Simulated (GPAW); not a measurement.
## MnS (Browneite): exchange J(q) with GPAW

One collinear state of MnS (Browneite) is converged, and its exchange J(q) computed from it.

Calculated with GPAW 26.7.0; LDA; plane waves with GPAW's PAW setups, scalar-relativistic.

## (1) Set-up

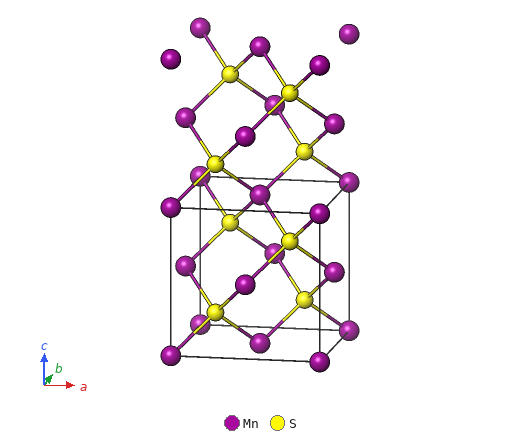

Start, viewed slightly off an axis; manganese purple, sulfur yellow. 1×1×2 cells are drawn. This picture shows the conventional cell, with its axes. Bonds to atoms that aren't drawn are left out. Some periodic images of atoms are drawn too.

## (2) Self-consistent state

All later steps read the density of this run.

order2.py reads:

```python
import json
import numpy as np
from ase import Atoms
from ase.parallel import paropen, parprint
from gpaw import GPAW

atoms = Atoms(['Mn', 'Mn', 'S', 'S'],
    cell=[[0.0, 2.8, 2.8],
         [5.6, 0.0, 5.6],
         [5.6, 2.8, 2.8]],
    scaled_positions=[[0.0, 0.0, 0.0],
         [0.0, 0.5, 0.0],
         [0.25, 0.0, 0.25],
         [0.25, 0.5, 0.25]],
    pbc=True,
    magmoms=[4.5, -4.5, 0.0, 0.0])
atoms.calc = GPAW(mode={'name': 'pw', 'ecut': 550},
    xc='LDA',
    kpts={'size': (6, 3, 6), 'gamma': True},
    occupations={'name': 'fermi-dirac', 'width': 0.02},
    convergence={'density': 1e-05, 'energy': 1e-05},
    maxiter=200,
    symmetry={'symmorphic': True},
    txt='order2.txt')
e = atoms.get_potential_energy(force_consistent=True)
res = {'free_energy': e, 'energy_sigma0': atoms.get_potential_energy(), 'fermi_energy': atoms.calc.get_fermi_level()}
res['moments'] = atoms.get_magnetic_moments().tolist()
res['total'] = atoms.get_magnetic_moment()
parprint('site moments (muB):', np.round(res['moments'], 3))
parprint(f"total moment: {res['total']:.3f} muB")
parprint(f'free energy: {e:.6f} eV')
atoms.calc.write('order2.gpw')
with paropen('results.json', 'w') as f:
    json.dump(res, f)
```

Launch:

```bash
$ OMP_NUM_THREADS=1 mpirun -n 2 gpaw python order2.py > order2.log
```

Numbers of over 12 decimals in the logs are rounded to 6 here.

What it wrote:

```text
UserWarning: The angles between your unit-cell vectors are 30.0, 54.7 and 60.0 degrees.  Results may be wrong!  Please Niggli-reduce your unit-cell so that the angles are closer to 90 degrees:

  from ase.build import niggli_reduce
  niggli_reduce(atoms)

UserWarning: The angles between your unit-cell vectors are 30.0, 54.7 and 60.0 degrees.  Results may be wrong!  Please Niggli-reduce your unit-cell so that the angles are closer to 90 degrees:

  from ase.build import niggli_reduce
  niggli_reduce(atoms)

UserWarning: Initial realspace grid (24,45,40) inconsistent with symmetries.
UserWarning: Initial realspace grid (24,45,40) inconsistent with symmetries.
UserWarning: Using symmetrized grid: (45,45,45).

UserWarning: Using symmetrized grid: (45,45,45).

site moments (muB): [ 3.917 -3.917 -0.    -0.   ]
total moment: -0.000 muB
free energy: -31.945595 eV

--- order2.txt ---
Input parameters:
  mode=PW(ecut=550),
  convergence={'density': 1e-05, 'energy': 1e-05},
  kpts=MonkhorstPack(size=(6, 3, 6), gamma=True),
  maxiter=200,
  occupations=Occupations(name='fermi-dirac', width=0.02),
  symmetry=Symmetry(),
  xc=XC(name='LDA')

Diagonalizing LCAO Hamiltonian
Converting LCAO to pw mode

                  S

              Mn
           S

       Mn

Atoms  # Å, Bohr magnetons
|   | symbol |        x |        y |        z |    initial magnetic moments |
|---|--------|----------|----------|----------|-----------------------------|
| 0 |     Mn | 0.000000 | 0.000000 | 0.000000 | ( 0.0000,  0.0000,  4.5000) |
| 1 |     Mn | 2.800000 | 0.000000 | 2.800000 | ( 0.0000,  0.0000, -4.5000) |
| 2 |      S | 1.400000 | 1.400000 | 1.400000 | ( 0.0000,  0.0000,  0.0000) |
| 3 |      S | 4.200000 | 1.400000 | 4.200000 | ( 0.0000,  0.0000,  0.0000) |

Unit cell  # Å
| periodic |        x |        y |        z |  lengths |    angles |
|----------|----------|----------|----------|----------|-----------|
|      yes | 0.000000 | 2.800000 | 2.800000 | 3.959798 | 30.000000 |
|      yes | 5.600000 | 0.000000 | 5.600000 | 7.919596 | 54.735610 |
|      yes | 5.600000 | 2.800000 | 2.800000 | 6.858571 | 60.000000 |

Number of symmetries: 2

BZ-sampling:
  Number of BZ points: 108
  Number of IBZ points: 34

  Monkhorst-Pack size: [6, 3, 6]
  Monkhorst-Pack shift: [0.083333, 0.0, 0.083333]

Plane wave coefficients: 2596
Cutoff: 550.0 eV

Spin-components: 2 (collinear spins)
Bands:           30
Projectors:      22
Spin-degeneracy: 1
Datatype:        complex128

Parallelization:
  kpt:    2
  domain: 1
  band:   1

Density:
  Valence electrons: 42.0
  Components: 2
  Grid points: [45 45 45]
  Charge: 0.0  # |e|

Potential:
  Grid points: [45 45 45]

[... setups left out ...]
Reference energy: -84560.111835  # eV

eigensolver:
  PPCG
  Converge bands: occupied
  niter=2

density mixing:
  MSR1-Mixer
  Pratt-step length: 0.05
  Maximum mixing coefficient: 0.75
  Old densities: 10
  SVD Regularization: 0.005
  Good broyden scale: 1.0
  Trust region scale: 1.0
  Backstep threshold: 4.0
  History deletion threshold: 6.0
  Fourier metric: weight=20.0, sigma=0.015

occupation numbers:
  Fermi-Dirac:
    width: 0.0200  # eV

poisson solver:
  ecut: 4400.0  # eV

xc functional:
  name: None

convergence criteria:
- Maximum integral of absolute [dens]ity change: 1e-05 electrons / valence electron
- Maximum [total energy] change in last 3 cyles: 1e-05 eV / valence electron
- Maximum integral of absolute [eigenst]ate change: 4e-08 eV^2 / valence electron
maximum number of iterations: 200

SCF iterations
|iter     |      energy | eigst |  dens |  magmom |
|---------|-------------|-------|-------|---------|
|iter:   1|       0s |  -32.286617 | +0.22 |       |  +0.0000|
|iter:   2|       8s |  -32.235219 | -1.40 | -1.14 |  +0.0000|
|iter:   3|      16s |  -31.933792 | -1.66 | -1.18 |  +0.0000|
|iter:   4|      25s |  -31.942984 | -2.55 | -1.65 |  +0.0000|
|iter:   5|      33s |  -31.946763 | -3.37 | -2.11 |  +0.0000|
|iter:   6|      42s |  -31.945475 | -3.71 | -2.36 |  +0.0000|
|iter:   7|      50s |  -31.945867 | -4.56 | -2.86 |  +0.0000|
|iter:   8|      58s |  -31.945591c| -4.87 | -2.89 |  -0.0000|
|iter:   9|      67s |  -31.945595c| -6.53 | -3.66 |  -0.0000|
|iter:  10|      76s |  -31.945595c| -7.64c| -4.05 |  -0.0000|
|iter:  11|      80s |  -31.945595c| -8.20c| -4.93 |  -0.0000|
|iter:  12|      84s |  -31.945595c| -8.32c| -5.30c|  -0.0000|

Converged in 12 steps
Energy contributions relative to reference atoms: (reference = -84560.111835)

Energy contributions:
  Kinetic:          17.538932
  Coulomb:         -16.675977
  Zero:              0.358910
  External:          0.000000
  Xc:              -33.167461
  Entropy:          -0.000000
  Spinorbit:         0.000000
  ----------------------------
  Free energy:     -31.945595
  Extrapolated:    -31.945595

dipole moment: (-61.094881, -30.702110, -61.094881)  # |e|*Ang

Total magnetic moment: (0.000000, 0.000000, -0.000000)

Local magnetic moments
|        x |        y |         z |
|----------|----------|-----------|
| 0.000000 | 0.000000 |  3.917111 |  # Mn   0
| 0.000000 | 0.000000 | -3.917108 |  # Mn   1
| 0.000000 | 0.000000 | -0.000001 |  # S    2
| 0.000000 | 0.000000 | -0.000001 |  # S    3

Fermi level: 4.172
Eigenvalues  # (at kpt = [0.000, 0.000, 0.000])
| band index |      eig [eV] | occ [0-1] |      eig [eV] | occ [0-1] |
|------------|---------------|-----------|---------------|-----------|
|          0 |       -76.390 |     1.000 |       -76.390 |     1.000 |
|        ... |               |           |               |           |
|         13 |         0.210 |     1.000 |         0.210 |     1.000 |
|         14 |         0.980 |     1.000 |         0.980 |     1.000 |
|         15 |         0.980 |     1.000 |         0.980 |     1.000 |
|         16 |         1.761 |     1.000 |         1.761 |     1.000 |
|         17 |         1.881 |     1.000 |         1.881 |     1.000 |
|         18 |         2.837 |     1.000 |         2.837 |     1.000 |
|         19 |         3.558 |     1.000 |         3.558 |     1.000 |
|         20 |         3.558 |     1.000 |         3.558 |     1.000 |
|         21 |         4.967 |     0.000 |         4.967 |     0.000 |
|         22 |         5.257 |     0.000 |         5.257 |     0.000 |
|         23 |         5.728 |     0.000 |         5.728 |     0.000 |
|         24 |         6.207 |     0.000 |         6.207 |     0.000 |
|         25 |         6.797 |     0.000 |         6.797 |     0.000 |
|         26 |         6.797 |     0.000 |         6.797 |     0.000 |
|         27 |         8.331 |     0.000 |         8.331 |     0.000 |
|         28 |         9.525 |     0.000 |         9.525 |     0.000 |
|         29 |        10.663 |     0.000 |        10.663 |     0.000 |

Gap: 1.074 eV
Transition (v -> c):
  (s=0, k=2, n=20, [0.17, -0.33, -0.33]) -> (s=0, k=12, n=21, [0.33, -0.33, 0.33])
Direct/indirect transitions are different
Direct gap: 1.409 eV
Transition at: (s=0, k=0, n=20, [0.00, 0.00, 0.00])
```

The job ended after 1.7 min (2 MPI ranks of Intel Xeon 6975P-C (Granite Rapids), shared host; peak memory 0.87 GiB; 3.4 min of CPU time).

The program warns that the cell vectors are strongly skewed. A reduced cell would be the safer input.

Spin moment in the augmentation sphere by atom:

| atom | spin moment in the augmentation sphere (μB) |
| --- | --- |
| Mn1 | 3.92 |
| Mn2 | -3.92 |
| S3 | 0.00 |
| S4 | 0.00 |

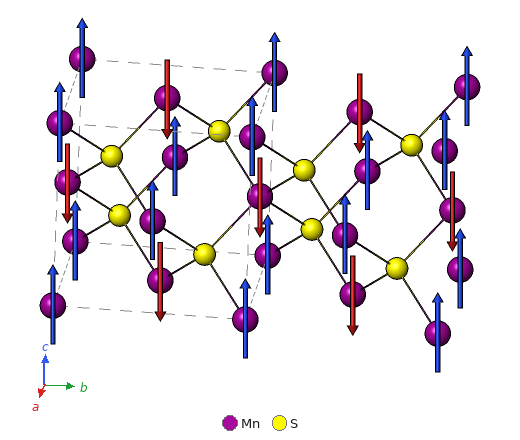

Spin moment in the augmentation sphere as arrows, the longest 3.92 μB. Up and down stand for the sign. Arrows give size and sign along the axis of quantisation, drawn up and down the page. The two directions have two colours. Bonds to atoms that aren't drawn are left out. 1×2×1 conventional cells are drawn. Some periodic images of atoms are drawn too.

Numbers from this step:

```
magnetization : 0 μB
final state   : antiferromagnetic
```

After 12 cycles the largest moment stands at 3.92 μB.

## (3) States for the response

The steps that follow sum over empty states, which the ground-state run does not converge; 34 states a spin are converged here at the frozen density and written with their wave functions.

It starts from the saved density of the lowest of the states tried.

nscf.py reads:

```python
from gpaw import GPAW

calc = GPAW('order2.gpw').fixed_density(
    kpts={'size': (6, 4, 6), 'gamma': True},
    nbands=38,
    convergence={'bands': 34, 'eigenstates': 1e-9},
    parallel={'domain': 1},
    txt='nscf.txt')
calc.write('nscf.gpw', mode='all')
```

Launch:

```bash
$ OMP_NUM_THREADS=1 mpirun -n 2 gpaw python nscf.py > nscf.log
```

What it wrote:

```text
UserWarning: The angles between your unit-cell vectors are 30.0, 54.7 and 60.0 degrees.  Results may be wrong!  Please Niggli-reduce your unit-cell so that the angles are closer to 90 degrees:

  from ase.build import niggli_reduce
  niggli_reduce(atoms)

UserWarning: The angles between your unit-cell vectors are 30.0, 54.7 and 60.0 degrees.  Results may be wrong!  Please Niggli-reduce your unit-cell so that the angles are closer to 90 degrees:

  from ase.build import niggli_reduce
  niggli_reduce(atoms)

UserWarning: Initial realspace grid (24,45,40) inconsistent with symmetries.
UserWarning: Initial realspace grid (24,45,40) inconsistent with symmetries.
UserWarning: Using symmetrized grid: (45,45,45).

UserWarning: Using symmetrized grid: (45,45,45).

--- nscf.txt ---
Input parameters:
  mode=PW(ecut=550),
  convergence={'bands': 34, 'eigenstates': 1e-09},
  gpts=array([45, 45, 45]),
  kpts=MonkhorstPack(size=(6, 4, 6), gamma=True),
  maxiter=200,
  nbands=38,
  occupations=Occupations(name='fermi-dirac', width=0.02),
  parallel={'domain': 1},
  symmetry=Symmetry(),
  xc=XC(name='LDA')
```

It took 8 min on 2 MPI ranks; peak memory 1.1 GiB.

## (4) Exchange by the magnetic force theorem

The cost of small turns of the moments follows from the saved states alone. The wavevectors must lie on the k mesh; four site radii show how far the result hangs on the sphere.

exchange.py reads:

```python
import json
import time
import numpy as np
from ase.parallel import paropen, parprint
from gpaw.response import ResponseContext, ResponseGroundStateAdapter
from gpaw.response.heisenberg import calculate_fm_magnon_energies
from gpaw.response.mft import HeisenbergExchangeCalculator, calculate_pair_site_magnetization
from gpaw.response.site_data import AtomicSites, calculate_site_magnetization, get_site_radii_range

gs = ResponseGroundStateAdapter.from_gpw_file('nscf.gpw')
context = ResponseContext(txt='mft.txt')
magnetic = [0, 1]
rmin, rmax = get_site_radii_range(gs)
radii = [np.linspace(max(rmin[a], 0.55 * rmax[a]), rmax[a], 4) for a in magnetic]
sites = AtomicSites(magnetic, radii)
m_ap = calculate_site_magnetization(gs, sites)
t0 = time.time()
pair_abp = calculate_pair_site_magnetization(gs, sites, context, nbands=34)
parprint('pair sum rule (muB):', np.round(np.einsum('aap->ap', pair_abp).real, 3))
parprint('radii (A):', np.round(radii, 3))
parprint('site moments (muB):', np.round(m_ap, 3))
q_qc = np.array([[0.0, 0.0, 0.0], [0.16666667, 0.0, 0.16666667], [0.33333333, 0.0, 0.33333333], [0.5, 0.0, 0.5]])
exchange = HeisenbergExchangeCalculator(gs, sites, context=context, nbands=34)
J_qabp = []
for q_c in q_qc:
    if context.comm.max_scalar(time.time() - t0) > 1632:  # seconds: leave the rest of the path
        break
    J_qabp.append(exchange(q_c).array)
    parprint('q', np.round(q_c, 4), ' J_aa (meV), largest radius:', np.round(1000 * J_qabp[-1][..., -1].diagonal().real, 2))
J_qabp = np.array(J_qabp)
q_qc = q_qc[:len(J_qabp)]
res = {'radii': np.array(radii).tolist(), 'moments': m_ap.tolist(), 're': J_qabp.real.tolist(), 'im': J_qabp.imag.tolist()}
res['pair'] = np.einsum('aap->ap', pair_abp).real.tolist()
with paropen('results.json', 'w') as f:
    json.dump(res, f)
```

Launch:

```bash
$ OMP_NUM_THREADS=1 mpirun -n 2 gpaw python exchange.py > exchange.log
```

What it wrote:

```text
UserWarning: The angles between your unit-cell vectors are 30.0, 54.7 and 60.0 degrees.  Results may be wrong!  Please Niggli-reduce your unit-cell so that the angles are closer to 90 degrees:

  from ase.build import niggli_reduce
  niggli_reduce(atoms)

UserWarning: The angles between your unit-cell vectors are 30.0, 54.7 and 60.0 degrees.  Results may be wrong!  Please Niggli-reduce your unit-cell so that the angles are closer to 90 degrees:

  from ase.build import niggli_reduce
  niggli_reduce(atoms)

pair sum rule (muB): [[ 2.285  3.06   3.568  3.866]
 [-2.284 -3.061 -3.57  -3.865]]
radii (A): [[0.795 1.012 1.229 1.446]
 [0.795 1.012 1.229 1.446]]
site moments (muB): [[ 3.241  3.724  4.005  4.15 ]
 [-3.241 -3.724 -4.005 -4.15 ]]
q [0. 0. 0.]  J_aa (meV), largest radius: [7258.78 7258.31]
q [0.1667 0.     0.1667]  J_aa (meV), largest radius: [7328.41 7327.95]
q [0.3333 0.     0.3333]  J_aa (meV), largest radius: [7481.17 7480.73]
q [0.5 0.  0.5]  J_aa (meV), largest radius: [7564.41 7563.97]
```

Elapsed: 13 min, on 2 MPI ranks; peak memory 9.5 GiB.

Site sum rule, by row:

| atom | radius (Å) | site moment (μB) | pair sum rule (μB) |
| --- | --- | --- | --- |
| Mn1 | 0.7952 | 3.241 | 2.285 |
| Mn1 | 1.012 | 3.724 | 3.06 |
| Mn1 | 1.229 | 4.005 | 3.568 |
| Mn1 | 1.446 | 4.15 | 3.866 |
| Mn2 | 0.7952 | -3.241 | -2.284 |
| Mn2 | 1.012 | -3.724 | -3.061 |
| Mn2 | 1.229 | -4.005 | -3.57 |
| Mn2 | 1.446 | -4.15 | -3.865 |

E = -1/2 sum J e.e in GPAW's convention, on-site part included. The exchange J(q), largest radius by path:

| path (Å⁻¹) | J 11 (meV) | J 12 (modulus) (meV) | J 22 (meV) |
| --- | --- | --- | --- |
| 0.000 | 7259 | 269 | 7258 |
| 0.374 | 7328 | 211 | 7328 |
| 0.748 | 7481 | 77.0 | 7481 |
| 1.122 | 7564 | 0.650 | 7564 |

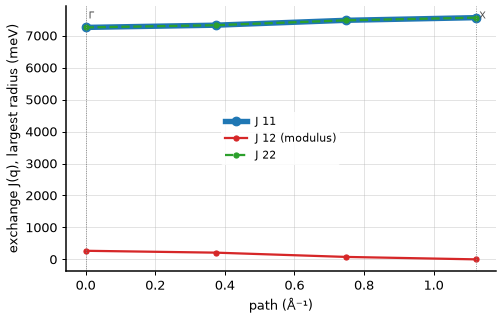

Exchange J(q), largest radius, plotted against path.

## (5) Outcome

```yaml
state: antiferromagnetic
largest_site_moment: 3.92 μB
largest_change_of_j_q: +306 meV (J 22)
```

**Reading.** About the antiferromagnetic state J(q) moves from its value at q = 0 by up to +306 meV (J 22). The state is not a simple ferromagnet, so no magnon energies were formed. The couplings rotate rigid moments on spherical sites, hang on the sites' radius and are not shown converged in the mesh.

[Logs and program files are shortened in this print: banners, set-up blocks, solver, clock and traceback lines can be left out without a mark of their own.]

[Logs are printed without paths, hosts, clocks, repeated set-up lines and the standing remarks that a program may print on its own settings, such as how far it seeks lower states.]

[Hosts, paths, dates, database ids (printed as entryN), source tags and the programs' standing remarks are cut or masked in the printed files.]

[Where a cell is said to come from a database of computed structures, the database is the Materials Project.]
